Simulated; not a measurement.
## STM study: ZnCl2(001) (P4_2/nmc bulk, 9 atomic planes (those closer than 0.6 Å count as one), 13 Å, Cl-terminated)

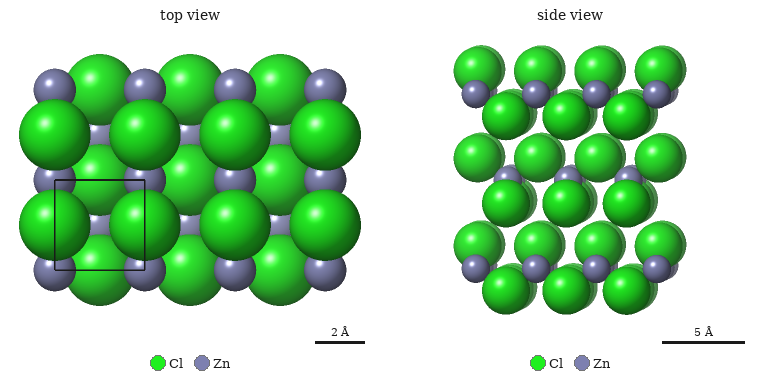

The relaxed structure from above and from the side.

Level of theory: DFT PBE+D3(BJ), scalar-relativistic, plane waves, PAW. Cutoff 420 eV, 14 × 14 k-points, Gaussian smearing 0.05 eV, dipole correction. The slab is a cut without reconstruction beyond its cell, at the source's lattice constants, with its lower half held fixed and the rest relaxed. No spin polarisation. The semilocal functional makes this wide gap too small, and with it the biases at which current sets in. The run warns that the functional's potential is rough in the thin density of the vacuum, where the tip is; weak contrasts and barriers may feel it.

The STM signal is simulated in the Tersoff–Hamann approximation. Zero bias is put in the middle of the gap by convention. Bias windows are sharp sums over the levels of the k mesh.

```yaml
crystal:
  lattice:
    - [3.70000, 0.00000, 0.00000]
    - [0.00000, 3.70000, 0.00000]
    - [0.00000, 0.00000, 30.33750]
  atoms:
    - { symbol: Cl, position: [0.50000, 0.00000, 0.28018] }
    - { symbol: Zn, position: [0.00000, 0.00000, 0.32415] }
    - { symbol: Cl, position: [0.00000, 0.50000, 0.36811] }
    - { symbol: Cl, position: [0.50000, 0.00000, 0.45604] }
    - { symbol: Zn, position: [0.50000, 0.50000, 0.50059] }
    - { symbol: Cl, position: [0.00000, 0.50000, 0.54513] }
    - { symbol: Cl, position: [0.50000, 0.00000, 0.63197] }
    - { symbol: Zn, position: [0.00000, 0.00000, 0.67657] }
    - { symbol: Cl, position: [0.00000, 0.50000, 0.72145] }
```

The last single point, restarted from the relaxation's density, took 2.6 min on 1 thread of Arm Neoverse V2 (shared host), peak memory 1 GiB.

## 1. One image

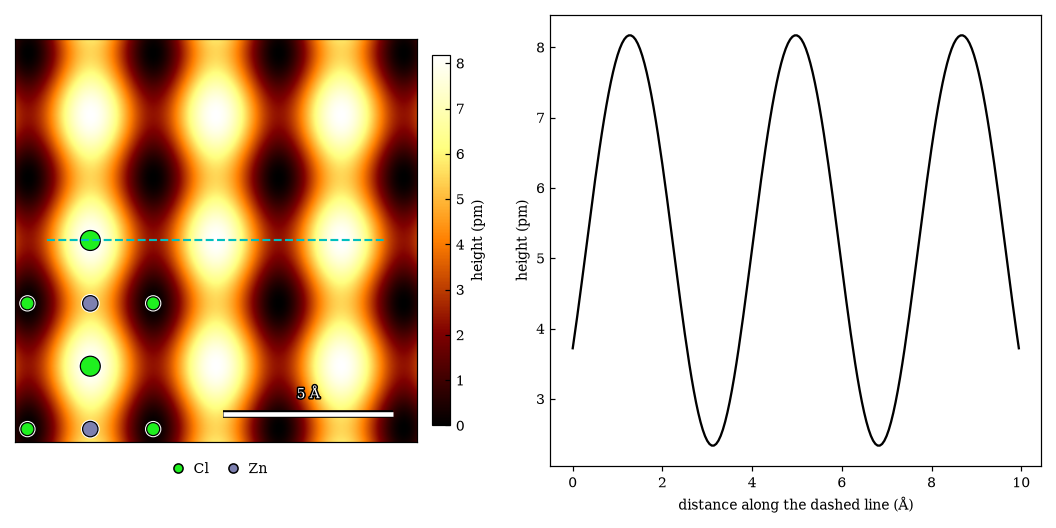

Constant-current image at a set point of 1.0 × 10⁻⁵ e/Å³ of this surface, sample bias +3.20 V. The atoms seen from above are drawn over one corner (deeper ones smaller). The right panel is the profile along the dashed line.

Q: Which atoms or sites appear bright, which dark, and how strong is the contrast?

A: The brightest spots lie over the top Cl atoms; the darkest points are over the sites above the Cl atoms 2.7 Å below the top plane. The corrugation is 8 pm at a mean tip height of 4.5 Å. So weak a contrast (8 pm) depends on the k-mesh and on the tip.

## 2. Approach curves

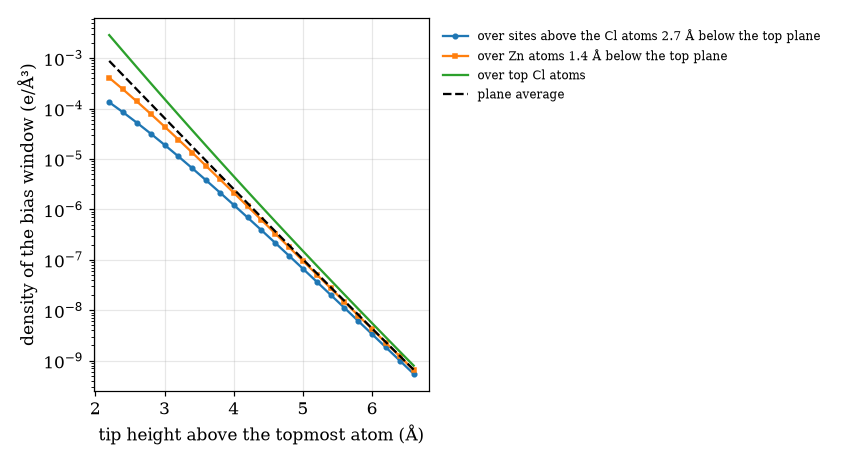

Approach curves over this surface at a sample bias of −4.00 V.

Q: How fast does the current decay, and what apparent barrier height does that imply?

A: Near 4 Å the plane average falls as exp(−3.23 z/Å), a factor of 25 per ångström, which gives an apparent barrier of 9.9 eV (0.952 eV Å² times the slope squared). The vacuum level lies 5.72 eV above zero bias. The highest filled states lie 7.70 eV under it. The apparent barrier is above 7.70 eV. At 4 Å the 0.27 eV of states nearest the highest filled state carry 3 % of the density, so deeper states, or ones away from the zone centre, set the barrier.

## 3. Barrier map

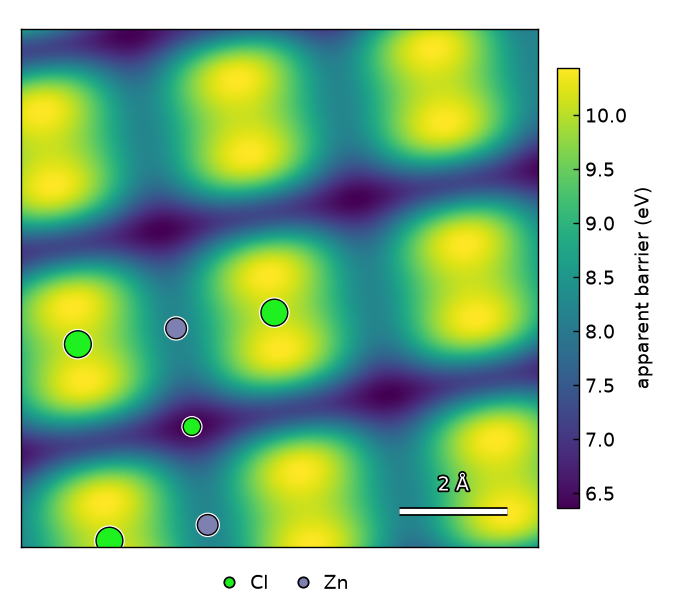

Map of the apparent barrier height, 0.952 eV Å² × (d ln I/dz)², 3.8 Å above this surface at −2.25 V; lighter colours are higher.

Q: Where is the apparent barrier highest and lowest, and over what range?

A: It is highest, 10.4 eV, over points just beside the top Cl atoms, and lowest, 6.4 eV, over the sites above the Cl atoms 2.7 Å below the top plane. The vacuum level lies 5.72 eV above zero bias, 7.70 eV above the highest filled states. The high values lie on or round the bright spots: there the density falls fastest, as the corrugation dies out with height.

## 4. Bias series

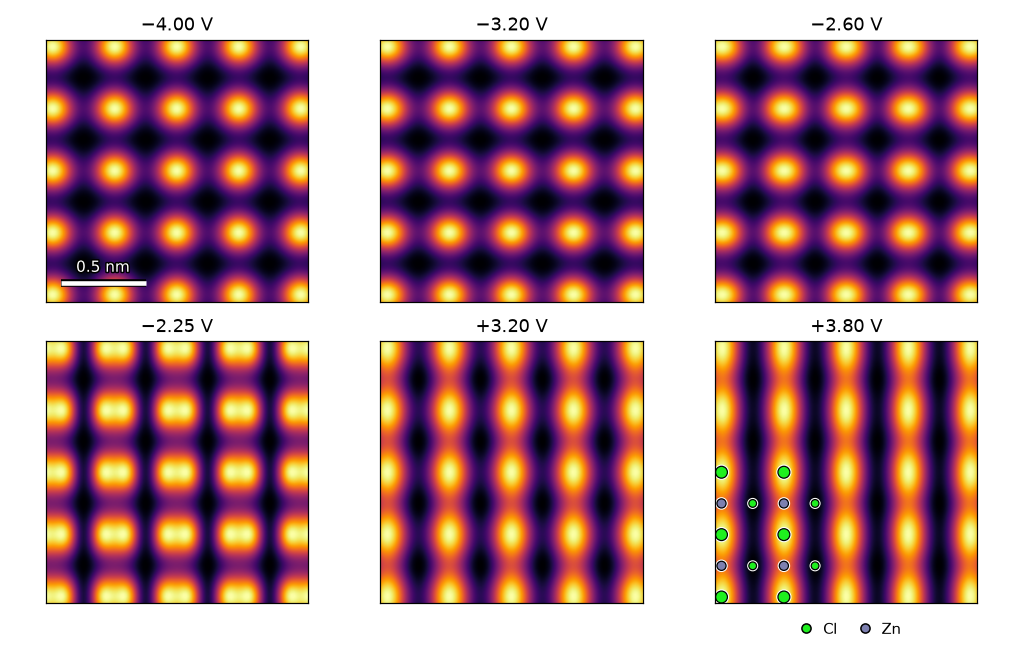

Constant-height images of this surface at 6 sample biases, each on its own colour scale; the last has the atoms seen from above drawn over one corner (deeper ones smaller).

Q: How do the images change with bias?

A:
```csv
bias,height (Å),bright/dark,brightest over
−4.00 V,3.0,8.1,top Cl atoms
−3.20 V,3.0,7.7,top Cl atoms
−2.60 V,3.0,6,top Cl atoms
−2.25 V,3.0,6.3,top Cl atoms
+3.20 V,3.0,1.5,top Cl atoms
+3.80 V,3.0,1.9,top Cl atoms
```

On its k mesh the slab has a gap of 3.96 eV, inside which this model gives no current; semilocal functionals usually make such gaps too small.
